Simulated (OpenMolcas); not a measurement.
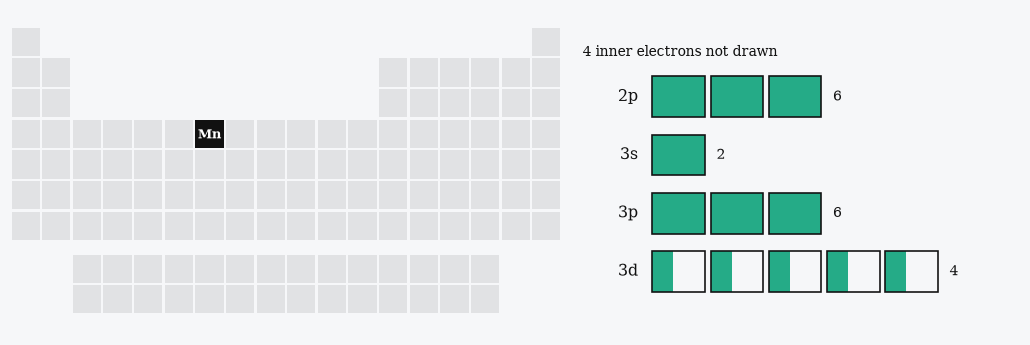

*Left, the place of manganese in the periodic table; right, the outer shells of the leading configuration of the lowest level: a box for each of the 2l + 1 orbitals, shaded by the share of the shell that is filled, with the electron count at the right.*

**Multiconfigurational calculation for Mn³⁺ (part 1 of 2)**

Mn³⁺, among 6 point charges of −2 e at 1.9 Å, trigonal prism (D3h), whose field is part of the energies. Computed at this level: state-averaged CASSCF, active space 4 electrons in the shell 3d, basis ANO-RCC-VDZP, DKH2 scalar Hamiltonian, spin-orbit coupling by RASSI with atomic mean-field integrals (OpenMolcas).

Results in brief:

- outcome: converged
- energy of the lowest spin-free term: −1165.45035 hartree
- energy of the lowest spin-orbit level: −1165.45147 hartree
- largest spread among components of a term: 0.0 cm⁻¹
- hardware: 1 thread of Arm Neoverse V2, 24 GiB of memory available, shared host
- wall time: 21 s

Remarks:

Without dynamic correlation the splittings between terms come out too large, often by 20 to 50 %. Caveats: point charges lack covalency, field too small at true ligand charges; small active space favours high spin, ground spin may be wrong.

Input file:
```
&GATEWAY
Coord
1

Mn 0.0 0.0 0.0
Basis=ANO-RCC-VDZP
Group=NoSym
NoMove
AngMom=0.0 0.0 0.0
AMFI
XField
6 Angstrom 0
1.436122 0.000000 1.244008 -2.000000
-0.718061 1.243718 1.244008 -2.000000
-0.718061 -1.243718 1.244008 -2.000000
1.436122 0.000000 -1.244008 -2.000000
-0.718061 1.243718 -1.244008 -2.000000
-0.718061 -1.243718 -1.244008 -2.000000
&SEWARD
&RASSCF
FileOrb=start.orb
Symmetry=1
Spin=5
nActEl=4 0 0
Inactive=9
Ras2=5
CIRoot=5 5 1
SDav=5
CIMx=300
Iter=120 100
PrWF=0.3
OrbListing=Nothing
MaxOrb=0
>>> COPY $Project.JobIph JOB001
&RASSCF
FileOrb=start.orb
Symmetry=1
Spin=3
nActEl=4 0 0
Inactive=9
Ras2=5
CIRoot=45 45 1
SDav=45
CIMx=300
Iter=120 100
PrWF=0.3
OrbListing=Nothing
MaxOrb=0
>>> COPY $Project.JobIph JOB002
&RASSCF
FileOrb=start.orb
Symmetry=1
Spin=1
nActEl=4 0 0
Inactive=9
Ras2=5
CIRoot=50 50 1
SDav=50
CIMx=300
Iter=120 100
PrWF=0.3
OrbListing=Nothing
MaxOrb=0
>>> COPY $Project.JobIph JOB003
&RASSI
NrOfJobIphs=3 5 45 50
1 2 3 4 5
1 2 3 4 5 6 7 8 9 10 11 12 13 14 15 16 17 18 19 20 21 22 23 24 25 26 27
28 29 30 31 32 33 34 35 36 37 38 39 40 41 42 43 44 45
1 2 3 4 5 6 7 8 9 10 11 12 13 14 15 16 17 18 19 20 21 22 23 24 25 26 27
28 29 30 31 32 33 34 35 36 37 38 39 40 41 42 43 44 45 46 47 48 49 50
IphNames
JOB001
JOB002
JOB003
EJob
SpinOrbit
DIPRint=1.0
SOCoupling=1000.0
Subsets=2
Property=9
'ANGMOM' 1 'ANGMOM' 2 'ANGMOM' 3 'MLTPL  1' 1 'MLTPL  1' 2 'MLTPL  1' 3
'AMFI' 1 'AMFI' 2 'AMFI' 3
SOProperty=3
'ANGMOM' 1 'ANGMOM' 2 'ANGMOM' 3
```

The file start.orb holds starting orbitals from an earlier step. A driver script formed the levels outside the program, from RASSI's spin-orbit matrix and the active-space energies, averaged over the components of each term or state.

Command:
```bash
OMP_NUM_THREADS=1 MOLCAS_MEM=1689 MOLCAS_PROJECT=a pymolcas a.inp > a.log  # once for each step of the input, in one work folder
```

Log (extracts):
```
--- SEWARD ---
Basis set label: MN.ANO-RCC...5S4P2D1F.

      Electronic valence basis set:
      ------------------
      Associated Effective Charge  25.000000 au
      Associated Actual Charge     25.000000 au
      Nuclear Model: Point charge

      Shell  nPrim  nBasis  Cartesian Spherical Contaminant
         s      21       5        X
         p      15       4        X
         d      10       2                 X
         f       6       1                 X
                  Relativistic Douglas-Kroll-Hess integrals:
                    - DKH order of Hamiltonian: 2
                    - DKH order of Properties : 0
                  Atomic mean-field integrals
--- RASSCF ---
Wave function specifications:
      -----------------------------

      Number of closed shell electrons          18
      Number of electrons in active shells       4
      Max number of holes in RAS1 space          0
      Max nr of electrons in RAS3 space          0
      Number of inactive orbitals                9
      Number of active orbitals                  5
      Number of secondary orbitals              20
      Spin quantum number                      2.0
      State symmetry                             1
Orbital specifications:
      -----------------------

      Symmetry species                           1
                                                 a
      Frozen orbitals                            0
      Inactive orbitals                          9
      Active orbitals                            5
      RAS1 orbitals                              0
      RAS2 orbitals                              5
      RAS3 orbitals                              0
      Secondary orbitals                        20
      Deleted orbitals                           0
      Number of basis functions                 34
      Number of CSFs                             5
      Number of root(s) required                 5
      Iter CI   SX   CI       RASSCF       Energy    max ROT     max BLB   max BLB  Level Ln srch  Step   QN
          iter iter root      energy       change     param      element    value   shift minimum  type update
 Nr of preliminary CI iterations:   1
      Total energies have been shifted. Add                -1000.00 au
        1   1    8    0  -165.25856133    0.00E+00  -1.65E-01*   9  22 1 -3.51E-01*  0.22   0.00    SX    NO
        2   1    9    0  -165.42046825   -1.62E-01* -3.78E-02    8  21 1  1.98E-01*  0.47   0.00    SX    NO
        3   1    8    0  -165.43536163   -1.49E-02* -1.51E-02    9  22 1 -3.81E-02*  0.39   0.00    SX    NO
        4   1    8    0  -165.43662065   -1.26E-03* -4.33E-03    8  21 1  1.75E-02*  0.41   0.00    SX    NO
        5   1    8    0  -165.43676419   -1.44E-04*  1.15E-03    9  22 1 -5.01E-03*  0.40   0.77    QN   YES
        6   1    6    0  -165.43678147   -1.73E-05* -3.66E-04    8  10 1 -1.95E-04*  0.41   1.05    QN   YES
        7   1    5    0  -165.43678178   -3.10E-07* -1.59E-04    8  10 1 -7.08E-05   0.41   1.36    QN   YES
        8   1    4    0  -165.43678181   -3.00E-08* -6.04E-06    7  14 1  7.78E-06   0.41   1.03    QN   YES
        9   1    3    0  -165.43678181   -2.14E-10   1.46E-06    7  14 1  2.27E-06   0.41   1.32    QN   YES
      Convergence after  9 iterations
       10   1    3    0  -165.43678181   -1.57E-11   1.46E-06    7  14 1  2.64E-07   0.41   1.32    QN   YES
      Natural orbitals and occupation numbers for root  1
      sym 1:   1.000000   1.000000   1.000000  -0.000000   1.000000
      Natural orbitals and occupation numbers for root  2
      sym 1:   1.000000  -0.000000   1.000000   1.000000   1.000000
      Natural orbitals and occupation numbers for root  3
      sym 1:   1.000000   1.000000  -0.000000   1.000000   1.000000
::    RASSCF root number  1 Total energy:  -1165.45034711
::    RASSCF root number  2 Total energy:  -1165.45034711
::    RASSCF root number  3 Total energy:  -1165.44079134
::    RASSCF root number  4 Total energy:  -1165.42121174
::    RASSCF root number  5 Total energy:  -1165.42121174
--- RASSCF ---
Wave function specifications:
      -----------------------------

      Number of closed shell electrons          18
      Number of electrons in active shells       4
      Max number of holes in RAS1 space          0
      Max nr of electrons in RAS3 space          0
      Number of inactive orbitals                9
      Number of active orbitals                  5
      Number of secondary orbitals              20
      Spin quantum number                      1.0
      State symmetry                             1
Orbital specifications:
      -----------------------

      Symmetry species                           1
                                                 a
      Frozen orbitals                            0
      Inactive orbitals                          9
      Active orbitals                            5
      RAS1 orbitals                              0
      RAS2 orbitals                              5
      RAS3 orbitals                              0
      Secondary orbitals                        20
      Deleted orbitals                           0
      Number of basis functions                 34
      Number of CSFs                            45
      Number of root(s) required                45
      Iter CI   SX   CI       RASSCF       Energy    max ROT     max BLB   max BLB  Level Ln srch  Step   QN
          iter iter root      energy       change     param      element    value   shift minimum  type update
 Nr of preliminary CI iterations:   1
      Total energies have been shifted. Add                -1000.00 au
        1   1    7    0  -165.27357993    0.00E+00  -1.48E-02   14  27 1 -1.74E-02*  0.40   0.00    SX    NO
        2   1    8    0  -165.27481863   -1.24E-03*  1.61E-03    7  21 1 -1.76E-02*  0.38   0.00    SX    NO
        3   1    7    0  -165.27492471   -1.06E-04*  1.48E-03    9  22 1  1.83E-03*  0.38   0.00    SX    NO
        4   1    7    0  -165.27493535   -1.06E-05*  2.54E-04    9  22 1 -1.72E-03*  0.38   0.00    SX    NO
        5   1    7    0  -165.27493651   -1.16E-06*  1.20E-04    8  20 1  3.33E-04*  0.38   0.79    QN   YES
        6   1    6    0  -165.27493666   -1.48E-07*  2.91E-05    9  19 1  2.66E-05   0.38   1.10    QN   YES
        7   1    4    0  -165.27493666   -4.71E-09   9.57E-06    9  22 1 -9.07E-06   0.38   1.18    QN   YES
      Convergence after  7 iterations
        8   1    4    0  -165.27493666   -2.34E-10   9.57E-06   14  27 1  9.38E-07   0.38   1.18    QN   YES
      Natural orbitals and occupation numbers for root  1
      sym 1:   0.967005   0.116485   1.833020   0.116485   0.967005
      Natural orbitals and occupation numbers for root  2
      sym 1:   0.997430   0.500001   1.000005   0.499999   1.002564
      Natural orbitals and occupation numbers for root  3
      sym 1:   1.002564   0.499999   1.000005   0.500001   0.997431
::    RASSCF root number  1 Total energy:  -1165.34651345
::    RASSCF root number  2 Total energy:  -1165.34629061
::    RASSCF root number  3 Total energy:  -1165.34629061
::    RASSCF root number  4 Total energy:  -1165.34163935
::    RASSCF root number  5 Total energy:  -1165.34163935
::    RASSCF root number  6 Total energy:  -1165.33811685
::    RASSCF root number  7 Total energy:  -1165.33805870
::    RASSCF root number  8 Total energy:  -1165.33742549
::    RASSCF root number  9 Total energy:  -1165.33742549
::    RASSCF root number 10 Total energy:  -1165.33128514
::    RASSCF root number 11 Total energy:  -1165.33128514
::    RASSCF root number 12 Total energy:  -1165.33071572
::    RASSCF root number 13 Total energy:  -1165.33071572
::    RASSCF root number 14 Total energy:  -1165.32302745
::    RASSCF root number 15 Total energy:  -1165.32302745
::    RASSCF root number 16 Total energy:  -1165.31718825
::    RASSCF root number 17 Total energy:  -1165.31718825
::    RASSCF root number 18 Total energy:  -1165.31666098
::    RASSCF root number 19 Total energy:  -1165.31555745
::    RASSCF root number 20 Total energy:  -1165.31537651
::    RASSCF root number 21 Total energy:  -1165.30976045
::    RASSCF root number 22 Total energy:  -1165.30120298
::    RASSCF root number 23 Total energy:  -1165.29897383
::    RASSCF root number 24 Total energy:  -1165.29893043
::    RASSCF root number 25 Total energy:  -1165.29690692
::    RASSCF root number 26 Total energy:  -1165.29690692
::    RASSCF root number 27 Total energy:  -1165.29080174
::    RASSCF root number 28 Total energy:  -1165.29080174
::    RASSCF root number 29 Total energy:  -1165.28723758
::    RASSCF root number 30 Total energy:  -1165.28723758
--- RASSCF ---
Wave function specifications:
      -----------------------------

      Number of closed shell electrons          18
      Number of electrons in active shells       4
      Max number of holes in RAS1 space          0
      Max nr of electrons in RAS3 space          0
      Number of inactive orbitals                9
      Number of active orbitals                  5
      Number of secondary orbitals              20
      Spin quantum number                      0.0
      State symmetry                             1
Orbital specifications:
      -----------------------

      Symmetry species                           1
                                                 a
      Frozen orbitals                            0
      Inactive orbitals                          9
      Active orbitals                            5
      RAS1 orbitals                              0
      RAS2 orbitals                              5
      RAS3 orbitals                              0
      Secondary orbitals                        20
      Deleted orbitals                           0
      Number of basis functions                 34
      Number of CSFs                            50
      Number of root(s) required                50
      Iter CI   SX   CI       RASSCF       Energy    max ROT     max BLB   max BLB  Level Ln srch  Step   QN
          iter iter root      energy       change     param      element    value   shift minimum  type update
 Nr of preliminary CI iterations:   1
      Total energies have been shifted. Add                -1000.00 au
        1   1    7    0  -165.19469608    0.00E+00  -7.02E-03   14  27 1 -8.17E-03*  0.38   0.00    SX    NO
        2   1    8    0  -165.19500804   -3.12E-04*  8.32E-04    7  21 1 -9.05E-03*  0.37   0.00    SX    NO
        3   1    7    0  -165.19503612   -2.81E-05*  7.34E-04    9  22 1  1.09E-03*  0.37   0.00    SX    NO
        4   1    7    0  -165.19503911   -2.99E-06*  1.52E-04    7  21 1 -9.33E-04*  0.37   0.00    SX    NO
        5   1    6    0  -165.19503946   -3.48E-07*  6.21E-05    7  21 1  2.01E-04*  0.37   0.78    QN   YES
        6   1    5    0  -165.19503950   -4.79E-08*  1.83E-05    9  19 1  1.44E-05   0.37   1.09    QN   YES
        7   1    4    0  -165.19503951   -1.35E-09   5.81E-06    9  22 1 -5.28E-06   0.37   1.22    QN   YES
      Convergence after  7 iterations
        8   1    4    0  -165.19503951   -8.03E-11   5.81E-06   14  27 1  4.82E-07   0.37   1.22    QN   YES
      Natural orbitals and occupation numbers for root  1
      sym 1:   1.840365   0.079306   0.080346   0.999992   0.999991
      Natural orbitals and occupation numbers for root  2
      sym 1:   1.840365   0.080346   0.079306   1.000006   0.999977
      Natural orbitals and occupation numbers for root  3
      sym 1:   1.004158   0.500006   0.500005   0.999989   0.995842
::    RASSCF root number  1 Total energy:  -1165.29998114
::    RASSCF root number  2 Total energy:  -1165.29998114
::    RASSCF root number  3 Total energy:  -1165.29262622
::    RASSCF root number  4 Total energy:  -1165.29262622
::    RASSCF root number  5 Total energy:  -1165.29123550
::    RASSCF root number  6 Total energy:  -1165.28734354
::    RASSCF root number  7 Total energy:  -1165.28715812
::    RASSCF root number  8 Total energy:  -1165.28169083
::    RASSCF root number  9 Total energy:  -1165.28169083
::    RASSCF root number 10 Total energy:  -1165.28155456
::    RASSCF root number 11 Total energy:  -1165.28155444
::    RASSCF root number 12 Total energy:  -1165.27918961
::    RASSCF root number 13 Total energy:  -1165.27918961
::    RASSCF root number 14 Total energy:  -1165.26919652
::    RASSCF root number 15 Total energy:  -1165.26919651
::    RASSCF root number 16 Total energy:  -1165.26589081
::    RASSCF root number 17 Total energy:  -1165.26343284
::    RASSCF root number 18 Total energy:  -1165.26343284
::    RASSCF root number 19 Total energy:  -1165.26224379
::    RASSCF root number 20 Total energy:  -1165.26224379
::    RASSCF root number 21 Total energy:  -1165.25722024
::    RASSCF root number 22 Total energy:  -1165.25702983
::    RASSCF root number 23 Total energy:  -1165.24395258
::    RASSCF root number 24 Total energy:  -1165.24336025
::    RASSCF root number 25 Total energy:  -1165.24336025
::    RASSCF root number 26 Total energy:  -1165.23163609
::    RASSCF root number 27 Total energy:  -1165.23163609
::    RASSCF root number 28 Total energy:  -1165.20900116
::    RASSCF root number 29 Total energy:  -1165.20897890
::    RASSCF root number 30 Total energy:  -1165.20439172
```

(Continued in part 2.)
